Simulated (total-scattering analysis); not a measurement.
# Who sits next to whom in liquid Co₄₂Cr₃₀Fe₁₆Ni₁₂?

Liquid Co₄₂Cr₃₀Fe₁₆Ni₁₂ at 1660 K, in a periodic box of 400 atoms; classical molecular dynamics, 2NN MEAM potential (Wang, Kwon, Kim and Lee, npj Comput. Mater. 9, 60 (2023)). The density is 7.43 g/cm³. All curves are averages over 8.4 ps. How it was made: 400 atoms placed at random at 7.2 g/cm³, melted at 2940 K for 8 ps, cooled at 200 K/ps. Whether it lies above its melting point isn't tested.

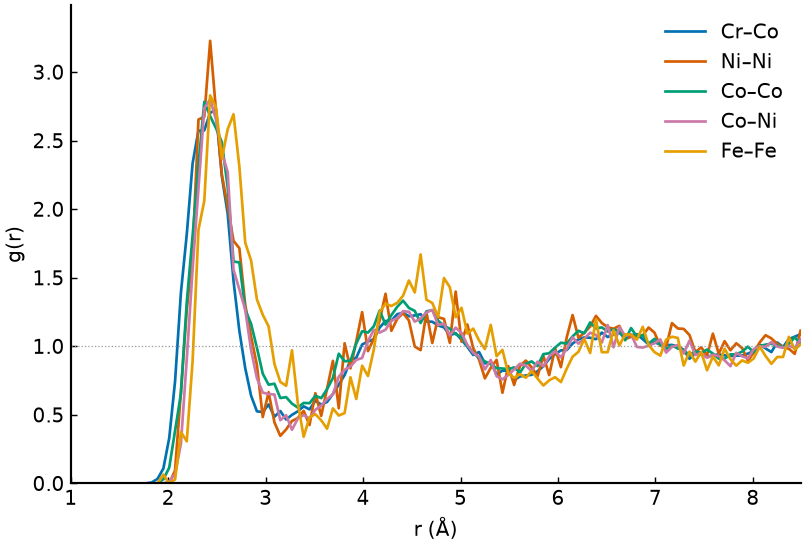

Fe–Ni, Cr–Ni, Fe–Co, Cr–Fe and Cr–Cr are not drawn, to keep the plot readable.

**How far apart are the nearest Cr–Co neighbours?** 2.43 Å, where the Cr–Co curve has its first maximum.

**Up to what distance does the first shell of Co around Cr reach?** To the first minimum, 3.22 Å.

**Each Cr has 4.57 Co neighbours in that shell. The sample holds 29.5 % Cr and 42.5 % Co atoms. How many Cr surround each Co?** 4.57 × 29.5/42.5 = 3.17, since both counts are of the same pairs.

Cost of the run (LAMMPS, dynamics of 31168 steps in all, Cr118Fe63Co170Ni49, 400 atoms): 2.7 min of wall time on 1 thread of AMD EPYC 9R45 (Zen 5), shared host.
